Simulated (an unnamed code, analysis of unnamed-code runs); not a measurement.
## Na2MoO4 (Fd-3m):Mo_Na (+1), core-level shifts

Aim: core-level binding energies of the atoms next to Mo_Na in Na2MoO4 (Fd-3m), against far atoms. Model: a cell of 56 host atoms with 1 Na taken out and 1 Mo put in, relaxed beforehand.

Main program and level: unnamed code; plane-wave PAW DFT, PBEsol; single point of a charged defect supercell with a full core hole on one atom; PAW set soft_1.

## Step 1: Starting point

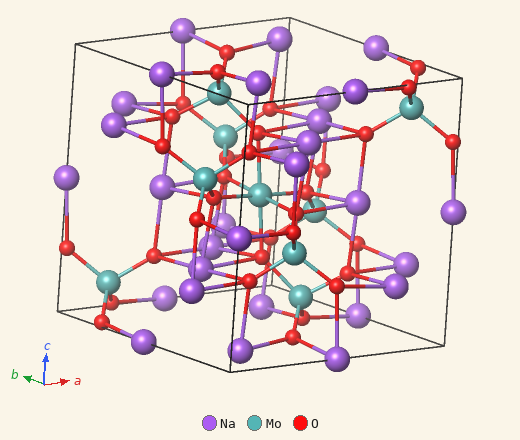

The starting structure, seen slightly off an axis (sodium purple, molybdenum teal, oxygen red). Some periodic images of atoms are drawn too.

The cell holds 56 atoms: 15 Na, 9 Mo and 32 O. Its edges and angles: a = 9.086 Å, b = 9.086 Å, c = 9.086 Å, α = 90.0°, β = 90.0°, γ = 90.0°. It derives from Na2MoO4 (space group Fd-3m). Nearest the centre at fractional (0.375, 0.625, 0.875): Mo14 at 0.00 Å, O54 at 2.10 Å, O34 at 2.10 Å, O50 at 2.10 Å, O25 at 2.10 Å, O44 at 2.10 Å, O30 at 2.10 Å, Na6 at 3.24 Å. The cell carries charge +1.

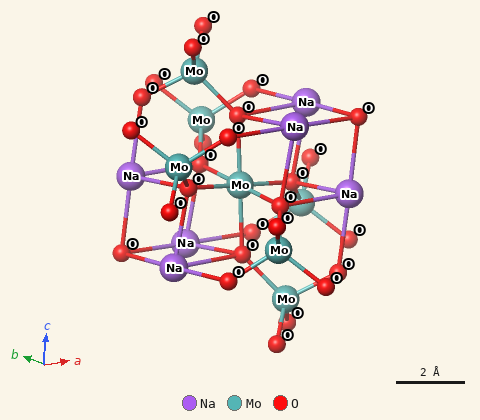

The atoms within 5 Å of the centre.

The cell's shortest repeat is 9.1 Å.

## Step 2: A core hole on one atom

The cell is charged (+1), so each hole is a run of its own, at one more unit of charge.

core.qp1_M2.O_a/input.yaml reads:

```yaml
crystal:
  lattice:
    - [9.08595436, 0.0, 0.0]
    - [0.0, 9.08595436, 0.0]
    - [0.0, 0.0, 9.08595436]
  atoms:
    - { symbol: Na, position: [0.12280649825, 0.12489237341, 0.12714380432] }
    - { symbol: Na, position: [0.12309483713, 0.62811224394, 0.62258087408] }
    - { symbol: Na, position: [0.62758905958, 0.12489150303, 0.62235755039] }
    - { symbol: Na, position: [0.62733122716, 0.62166564336, 0.12682749303] }
    - { symbol: Na, position: [0.12280726562, 0.37251742782, 0.37474375323] }
    - { symbol: Na, position: [0.12298471294, 0.8770418815, 0.87147519774] }
    - { symbol: Na, position: [0.62737212237, 0.3727219137, 0.87798885557] }
    - { symbol: Na, position: [0.62754353185, 0.87726276679, 0.3747230954] }
    - { symbol: Na, position: [0.37840948047, 0.37276139712, 0.12692924176] }
    - { symbol: Na, position: [0.37192526629, 0.87707453675, 0.62253622082] }
    - { symbol: Na, position: [0.87520354261, 0.37253872619, 0.62237418457] }
    - { symbol: Na, position: [0.87517822959, 0.87728883705, 0.12711462361] }
    - { symbol: Na, position: [0.37520375062, 0.12492793456, 0.37476017493] }
    - { symbol: Mo, position: [0.37520827761, 0.62491205399, 0.87472476212] }
    - { symbol: Na, position: [0.87520818972, 0.1249013717, 0.87475084059] }
    - { symbol: Na, position: [0.8752017192, 0.62491367802, 0.37471427985] }
    - { symbol: Mo, position: [0.00098214094, -0.00090039748, 0.50052213761] }
    - { symbol: Mo, position: [0.0102203995, 0.50221457651, -0.00256706223] }
    - { symbol: Mo, position: [0.49782662508, -0.01019268244, -0.00259300921] }
    - { symbol: Mo, position: [0.49789909025, 0.50222154606, 0.50973777691] }
    - { symbol: Mo, position: [0.25251770693, 0.25999800263, 0.75209555461] }
    - { symbol: Mo, position: [0.25250820496, 0.74760013112, 0.23970897442] }
    - { symbol: Mo, position: [0.74939123847, 0.25069415703, 0.24895709306] }
    - { symbol: Mo, position: [0.74018006845, 0.74759436736, 0.75203516077] }
    - { symbol: O, position: [0.35932174872, 0.39496917511, 0.85888922972] }
    - { symbol: O, position: [0.36694258498, 0.85596468895, 0.35470268803] }
    - { symbol: O, position: [0.86179509059, 0.36403535439, 0.36138744517] }
    - { symbol: O, position: [0.85515530727, 0.85593951025, 0.86649838029] }
    - { symbol: O, position: [0.38343144748, 0.10486198929, 0.10570166068] }
    - { symbol: O, position: [0.39117940034, 0.60900980576, 0.64474756722] }
    - { symbol: O, position: [0.88857898138, 0.11152947991, 0.61386551004] }
    - { symbol: O, position: [0.89518542345, 0.61665747595, 0.10571126683] }
    - { symbol: O, position: [0.11433347581, 0.11153898006, 0.38813789577] }
    - { symbol: O, position: [0.14523798247, 0.60897285669, 0.89072172027] }
    - { symbol: O, position: [0.60614320066, 0.10483897369, 0.88301588631] }
    - { symbol: O, position: [0.60618973315, 0.61664154678, 0.39469319915] }
    - { symbol: O, position: [0.1129162261, 0.38581964666, 0.11374830264] }
    - { symbol: O, position: [0.11381188788, 0.8862075084, 0.6133951973] }
    - { symbol: O, position: [0.61421612792, 0.38583774875, 0.61243535023] }
    - { symbol: O, position: [0.61417647, 0.88711998566, 0.11374214795] }
    - { symbol: O, position: [0.14419017863, 0.14496047282, 0.86647295116] }
    - { symbol: O, position: [0.14421824575, 0.63316350308, 0.35473698013] }
    - { symbol: O, position: [0.63606613565, 0.13824939269, 0.36136283126] }
    - { symbol: O, position: [0.60515571123, 0.64083625718, 0.85875379257] }
    - { symbol: O, position: [0.13619373386, 0.36268308876, 0.63573118875] }
    - { symbol: O, position: [0.13618893847, 0.86395751611, 0.13697820651] }
    - { symbol: O, position: [0.63653584089, 0.3635670548, 0.13608950516] }
    - { symbol: O, position: [0.63747692129, 0.86396291678, 0.63570642418] }
    - { symbol: O, position: [0.38343300656, 0.39386511194, 0.39477111542] }
    - { symbol: O, position: [0.39103476036, 0.85484883718, 0.8905766748] }
    - { symbol: O, position: [0.89523188877, 0.39389725614, 0.88295136388] }
    - { symbol: O, position: [0.88854742434, 0.88578888349, 0.38809099542] }
    - { symbol: O, position: [0.36694327359, 0.14494548029, 0.64383230254] }
    - { symbol: O, position: [0.35925096406, 0.64081386386, 0.1047180524] }
    - { symbol: O_a, position: [0.86182605009, 0.1382879242, 0.13562207854] }
    - { symbol: O, position: [0.85521213688, 0.63314970626, 0.64375972948] }
total_charge: 2
basis:
  ecutwfc: 420
  xc_grid: 2
hamiltonian:
  xc: pbesol
  pseudopotentials:
    kind: paw
    core_hole: { O_a: "1s" }
    paw: { folder: soft_1 }
    xc_functional: pbe
kpoints:
  mp_grid: { grid: [1, 1, 1] }
magnetization:
  spin_polarized: true
  initial_magnetization: 2
  spin_locking: { lock_magnetization: hard }
scf:
  occupations: { method: fermi_dirac, width: 0.01 }
  max_iter: 100
output: {}
```

Launch:

```console
$ dft run input.yaml --threads 4 --pin off --max-ram 11304MiB --backend cpu --events-out ev --progress --plain --runs-dir out
```

Numbers of over 12 decimals in the logs are rounded to 6 here.

The log of the run:

```text
[... repeated set-up lines and file paths are left out, and long positions are rounded to six places ...]
Engine: dft, aarch64-unknown-linux-gnu
Pseudopotentials: kind: paw
Pseudopotential: Na, paw, valence charge 9, recommended cutoff 420 eV (normal), soft_1/Na.paw
Pseudopotential: Mo, paw, valence charge 14, recommended cutoff 420 eV (normal), soft_1/Mo.paw
Pseudopotential: O, paw, valence charge 6, recommended cutoff 420 eV (normal), soft_1/O.paw
Pseudopotential: O_a, paw, valence charge 7, recommended cutoff 420 eV (normal), soft_1/O.paw, 1s core hole on 1 atom (core spin parallel to the valence's): core energy change +676.483914 eV an atom, in the total energy; [...]
Several datasets of one element share the cell: O, O_a
Functional definition: PBEsol
  exchange = pbesol_x
  correlation = pbesol_c
Crystal: 56 atoms, lattice volume = 750.087 Å³
Basis set: ecut = 420 eV, 14771 PW (Γ), exchange–correlation on 128×128×128 points (8 copies of the dense FFT grid, shifted against one another)
Bands: 283, of which v1, the nominal top of the filled ones, is band 226 counted from 1 (225 counted from 0)
Symmetry: 1 space group operations
Space group: P1 (ITA 1), of the structure as read, at distance tolerance 9.1e-5 Å
Magnetic group: BNS 1.1 (UNI 1), of the structure as read, at distance tolerance 9.1e-5 Å
k-points: 1
Non-local potential: Na, projectors of the file, l = 0: 3, l = 1: 2, l = 2: 1
Non-local potential: Mo, projectors of the file, l = 0: 3, l = 1: 2, l = 2: 2, l = 3: 1
Non-local potential: O, projectors of the file, l = 0: 2, l = 1: 2, l = 2: 1
Non-local potential: O_a, projectors of the file, l = 0: 2, l = 1: 2, l = 2: 1
PAW form: soft (Blöchl's): semilocal exchange-correlation on the pseudo side does not see the compensation charge
PAW frozen core: Na, regenerated for the run's functional, and the local potential with it (the file was generated under x = pbe(κ = 0.804, μ = 0.219515), c = pbe(β = 0.066725))
PAW frozen core: Mo, regenerated for the run's functional, and the local potential with it (the file was generated under x = pbe(κ = 0.804, μ = 0.219515), c = pbe(β = 0.066725))
PAW frozen core: O, regenerated for the run's functional, and the local potential with it (the file was generated under x = pbe(κ = 0.804, μ = 0.219515), c = pbe(β = 0.066725))
PAW frozen core: O_a, regenerated for the run's functional, and the local potential with it (the file was generated under x = pbe(κ = 0.804, μ = 0.219515), c = pbe(β = 0.066725))
PAW one-centre angular grid: Na, 110 points (default); XC on 64 Gauss nodes
PAW one-centre angular grid: Mo, 590 points (default); XC on 64 Gauss nodes
PAW one-centre angular grid: O, 110 points (default); XC on 64 Gauss nodes
PAW one-centre angular grid: O_a, 110 points (default); XC on its mesh's 2293 points in the sphere
Initial density: superposition of atomic densities (chi_scale 0.1, normalization cell, long waves kept (reshape's long-wave potential 0.30 eV rms))
Starting moments: Σ|m| = 2 μB on 56 of 56 sites
Initial wavefunctions: pseudopotential atomic-orbital guess
Functional: x = pbesol(κ = 0.804, μ = 0.123457), c = pbesol(β = 0.046)
SCF iter   1: F=—  HF=-83728.932267 eV  |F-HF|=—  |Δ(HF+E_count)|=         —  Δρ=6.41e-2 (↑5.94e-2 ↓6.41e-2)  dr2=1.90e2  dr2_m=2.77e-1  M=2.000 μB ∫|m|=2.166 μB  β_m=0.30  ethr=3.10e-3  ⟨swp⟩=6.0  Hψ=1836  notcnv=0  defer=47
preconditioner: auto → Kerker (q_TF=auto, 2.507 Å⁻¹)  [metal: Δε(μ)=0.002 eV  Ē_g=12.411 eV  σ=0.010 eV  W_gap=0.06  n_scr=202 (ndim 8)  ℏωp=21.8 eV  f_vac=0.000  D(μ)=49.84/eV (n_scr^D=514)]
spin=Collinear: Kerker preconditioning applied to the charge; magnetization (m = ρ↑ − ρ↓) channel mixes plain (no charge-response kernel on spin).
SCF iter   2: F=—  HF=-83702.245294 eV  |F-HF|=—  |Δ(HF+E_count)|=    2.67e1  Δρ=3.86e-2 (↑3.60e-2 ↓3.86e-2)  dr2=7.48e1  dr2_m=5.14e-1  M=2.000 μB ∫|m|=2.295 μB  β_m=0.47  ethr=3.10e-3  ⟨swp⟩=3.0  Hψ=1024  notcnv=0  defer=99
SCF iter   3: F=—  HF=-83688.824167 eV  |F-HF|=—  |Δ(HF+E_count)|=    1.34e1  Δρ=3.67e-2 (↑3.67e-2 ↓2.21e-2)  dr2=8.69e1  dr2_m=5.57e-1  M=2.000 μB ∫|m|=2.276 μB  β_m=0.45  ethr=3.10e-3  ⟨swp⟩=3.5  Hψ=1046  notcnv=0  defer=94
SCF iter   4: F=—  HF=-83684.725162 eV  |F-HF|=—  |Δ(HF+E_count)|=    4.10e0  Δρ=1.55e-2 (↑1.55e-2 ↓1.18e-2)  dr2=1.29e1  dr2_m=1.31e-1  M=2.000 μB ∫|m|=2.391 μB  β_m=0.47  ethr=3.10e-3  ⟨swp⟩=3.0  Hψ=1052  notcnv=0  defer=90
SCF iter   5: F=—  HF=-83682.667873 eV  |F-HF|=—  |Δ(HF+E_count)|=    2.06e0  Δρ=1.15e-2 (↑1.15e-2 ↓6.87e-3)  dr2=6.75e0  dr2_m=7.83e-2  M=2.000 μB ∫|m|=2.427 μB  β_m=0.56  ethr=2.86e-3  ⟨swp⟩=2.5  Hψ=1002  notcnv=0  defer=98
SCF iter   6: F=—  HF=-83681.819212 eV  |F-HF|=—  |Δ(HF+E_count)|=   8.49e-1  Δρ=7.62e-3 (↑7.62e-3 ↓4.86e-3)  dr2=3.55e0  dr2_m=3.16e-2  M=2.000 μB ∫|m|=2.458 μB  β_m=0.52  ethr=1.49e-3  ⟨swp⟩=2.5  Hψ=682  notcnv=0  defer=98
SCF iter   7: F=—  HF=-83681.397871 eV  |F-HF|=—  |Δ(HF+E_count)|=   4.21e-1  Δρ=4.68e-3 (↑4.68e-3 ↓2.12e-3)  dr2=1.38e0  dr2_m=1.69e-2  M=2.000 μB ∫|m|=2.482 μB  β_m=0.74  ethr=7.84e-4  ⟨swp⟩=3.5  Hψ=688  notcnv=0  defer=92
SCF iter   8: F=—  HF=-83681.220551 eV  |F-HF|=—  |Δ(HF+E_count)|=   1.77e-1  Δρ=1.44e-2 (↑3.09e-3 ↓1.44e-2)  dr2=3.01e0  dr2_m=4.62e-1  M=2.000 μB ∫|m|=4.233 μB  β_m=0.65  ethr=3.06e-4  ⟨swp⟩=3.5  Hψ=773  notcnv=0  defer=92  recentre
SCF iter   9: F=—  HF=-83681.243775 eV  |F-HF|=—  |Δ(HF+E_count)|=   2.32e-2  Δρ=3.67e-3 (↑2.20e-3 ↓3.67e-3)  dr2=8.49e-1  dr2_m=8.28e-3  M=2.000 μB ∫|m|=2.555 μB  β_m=0.54  ethr=3.06e-4  ⟨swp⟩=2.5  Hψ=673  notcnv=0  defer=91
SCF iter  10: F=—  HF=-83681.359416 eV  |F-HF|=—  |Δ(HF+E_count)|=   1.16e-1  Δρ=1.23e-2 (↑7.37e-4 ↓1.23e-2)  dr2=3.15e0  dr2_m=2.80e-1  M=2.000 μB ∫|m|=4.312 μB  β_m=0.54  ethr=1.88e-4  ⟨swp⟩=3.5  Hψ=700  notcnv=0  defer=92  recentre
[...]
SCF iter  17: F=—  HF=-83681.217952 eV  |F-HF|=—  |Δ(HF+E_count)|=   2.06e-3  Δρ=1.19e-3 (↑5.35e-5 ↓1.19e-3)  dr2=3.37e-2  dr2_m=2.41e-3  M=2.000 μB ∫|m|=3.387 μB  β_m=0.43  ethr=1.06e-5  ⟨swp⟩=1.5  Hψ=563  notcnv=0  defer=96
SCF iter  18: F=—  HF=-83681.217709 eV  |F-HF|=—  |Δ(HF+E_count)|=   2.42e-4  Δρ=9.82e-5 (↑1.80e-5 ↓9.82e-5)  dr2=2.19e-4  dr2_m=1.66e-5  M=2.000 μB ∫|m|=3.255 μB  β_m=0.49  ethr=7.45e-6  ⟨swp⟩=1.0  Hψ=470  notcnv=0  defer=96
SCF iter  19: F=—  HF=-83681.217700 eV  |F-HF|=—  |Δ(HF+E_count)|=   9.82e-6  Δρ=3.00e-4 (↑1.42e-5 ↓3.00e-4)  dr2=2.05e-3  dr2_m=1.57e-4  M=2.000 μB ∫|m|=3.294 μB  β_m=0.49  ethr=4.84e-8  ⟨swp⟩=2.0  Hψ=666  notcnv=0  defer=96
SCF iter  20: F=—  HF=-83681.217673 eV  |F-HF|=—  |Δ(HF+E_count)|=   2.69e-5  Δρ=9.06e-6 (↑5.81e-6 ↓9.06e-6)  dr2=1.05e-6  dr2_m=1.83e-7  M=2.000 μB ∫|m|=3.264 μB  β_m=0.52  ethr=4.84e-8  ⟨swp⟩=1.0  Hψ=470  notcnv=0  defer=96
SCF iter  21: F=—  HF=-83681.219530 eV  |F-HF|=—  |Δ(HF+E_count)|=   1.86e-3  Δρ=2.80e-5 (↑4.33e-6 ↓2.80e-5)  dr2=1.31e-5  dr2_m=1.48e-6  M=2.000 μB ∫|m|=3.267 μB  β_m=0.52  ethr=2.33e-10  ⟨swp⟩=2.0  Hψ=1012  notcnv=0  defer=96
SCF iter  22: F=—  HF=-83681.219530 eV  |F-HF|=—  |Δ(HF+E_count)|=   1.40e-9  Δρ=1.76e-5 (↑2.79e-6 ↓1.76e-5)  dr2=6.02e-6  dr2_m=5.80e-7  M=2.000 μB ∫|m|=3.266 μB  β_m=0.56  ethr=2.33e-10  ⟨swp⟩=2.0  Hψ=820  notcnv=0  defer=96
SCF iter  23: F=—  HF=-83681.219530 eV  |F-HF|=—  |Δ(HF+E_count)|=   1.91e-8  Δρ=7.49e-6 (↑9.48e-7 ↓7.49e-6)  dr2=1.43e-6  dr2_m=9.57e-8  M=2.000 μB ∫|m|=3.263 μB  β_m=0.57  ethr=2.33e-10  ⟨swp⟩=2.0  Hψ=761  notcnv=0  defer=96
SCF iter  24: F=—  HF=-83681.219530 eV  |F-HF|=—  |Δ(HF+E_count)|=   2.49e-9  Δρ=6.56e-6 (↑1.20e-6 ↓6.56e-6)  dr2=9.76e-7  dr2_m=7.15e-8  M=2.000 μB ∫|m|=3.265 μB  β_m=0.47  ethr=2.33e-10  ⟨swp⟩=2.0  Hψ=672  notcnv=0  defer=96
SCF iter  25: F=—  HF=-83681.219530 eV  |F-HF|=—  |Δ(HF+E_count)|=   6.37e-9  Δρ=4.29e-6 (↑7.31e-7 ↓4.29e-6)  dr2=4.01e-7  dr2_m=3.22e-8  M=2.000 μB ∫|m|=3.265 μB  β_m=0.46  ethr=2.16e-10  ⟨swp⟩=1.5  Hψ=473  notcnv=0  defer=96
SCF iter  26: F=-83681.219530 eV  HF=-83681.219530 eV  |F-HF|=1.30e-8  |Δ(HF+E_count)|=   3.23e-9  Δρ=1.19e-6 (↑3.86e-7 ↓1.19e-6)  dr2=1.76e-8  dr2_m=2.41e-9  M=2.000 μB ∫|m|=3.264 μB  ethr=2.21e-11  ⟨swp⟩=1.0  Hψ=1044  notcnv=0
SCF 1 converged in 26 iterations: F = -83681.219530 eV  dr2 = 1.76e-8
  greatest PAW one-centre occupation: 0.999 electrons in one spin orbital (limit 2), on the Na atom at site 10 (counted from 0), in its partial waves of l = 0
SCF converged after 26 iterations
Stability checked in part: among states of this total moment the steps that led to this state did not find it unstable. No probe was made; neither looks for a lower state of another moment (fixed_total_moment; see scf.lower_state_search)
Magnetization: 2.0000 μB (227.0000 up, 225.0000 down)
Absolute magnetization: 3.2791 μB (∫|ρ↑−ρ↓|, with the PAW one-centre terms)
Spin contamination: 0.4450 ħ² per cell (⟨S²⟩ above its minimum at these occupations)
Per-site moments (μB) at R_I (Å): [(-0.000814357, 0.979933), (0.00010689, 0.968567), (-7.47849936195816e-5, 0.979929), [... 53 left out ...]
Free energy (F): -83681.219530 eV
Harris-Foulkes:  -83681.219530 eV  (|F-HF|=1.30e-8)
Internal energy: -83681.206709 eV  (E = F + TS)
E sigma→0 (E₀):  -83681.213119 eV
Entropy (-TS):   -0.012821 eV (-0.229 meV/atom)
Fermi energy:    8.155063 (↑ 7.822553, ↓ 8.155063) eV
--- Per-component energies (eV) ---
  E_band       = -5537.537232
  E_kinetic    = 10856.053831
  E_local      = -44252.934373  (includes V_loc(G=0)·N_el)
  E_nonlocal   = 7213.092424
  E_hartree    = 15240.056621
  E_xc         = -4359.511514
  E_vxc        = -5546.781889  (∫ρ·V_xc dr)
  E_paw        = -37597.216596  (= ΣΔE_a)
  E_vpaw       = -4287.106945  (= ΣTr[D̂ρ^β])
  E_aug_tail   = 0.025947  (compensation charges beyond the density's cutoff)
  E_ewald      = -31461.054997
  E_core_change = 680.281946  (= ΣΔE_core)
  E_smearing   = -0.012821  (= −TS)
  E_closure    = 0.000000  (closes the sum)
  E_deformation_potential = 28.355152  (in the stress; not in F)
  Σ components = -83681.219530   (vs F -83681.219530, Δ=0.00e0)
```

The job ended after 24 s (4 threads of Arm Neoverse V1, shared host; peak memory 1.4 GiB; 93 s of CPU time).

## Step 3: The other atoms

The same input with the label on another atom. Differences of total energies between atoms of one element are shifts of the binding energy; the hole's own image term cancels, but its interaction with the images of the charged defect depends on where it sits, and is left in.

```
atom  shell  distance (Å)  shift from the farthest atom (eV)  time
Mo14     3d          0.00                              -2.19  17 s
Mo22     3d          3.67                              -0.16  25 s
Mo23     3d          5.89                              +0.00  26 s
 Na6     1s          3.24                              -0.03  19 s
Na15     1s          6.42                              +0.00  21 s
 O54     1s          2.10                              +0.47  24 s
 O46     1s          3.88                              -0.05  22 s
 O55     1s          6.69                              +0.00  24 s
```

## Step 4: What came out

| Quantity | Value |
| --- | --- |
| shift of Mo 3d on Mo14, 0.0 Å from the centre | -2.19 eV |
| shift of O 1s on O54, 2.1 Å from the centre | +0.47 eV |
| shift of Mo 3d on Mo22, 3.7 Å from the centre | -0.16 eV |
| shift of O 1s on O46, 3.9 Å from the centre | -0.05 eV |

In words: The largest shift is -2.19 eV, on Mo14: a lower binding energy, as for an atom that has gained charge or whose hole is screened by the defect's electrons. Total-energy differences hold the final-state screening. The far atom is only some ångströms off, so it stands for the bulk roughly; holes see their images. What this leaves open: sampling at the zone centre alone can move energies of charged and open-shell states by tenths of an eV or more in cells of this size; PBEsol makes the gap too small and tends to spread out bound carriers.

[Logs are printed without paths, hosts, clocks, repeated set-up lines and the standing remarks that a program may print on its own settings, such as how far it seeks lower states.]

[Hosts, paths, dates, database ids (printed as entryN), source tags and the programs' standing remarks are cut or masked in the printed files.]

[For some hosts the program warned that the k-mesh of the response run may be too coarse for force constants and the static dielectric constant; such warnings are not shown here.]
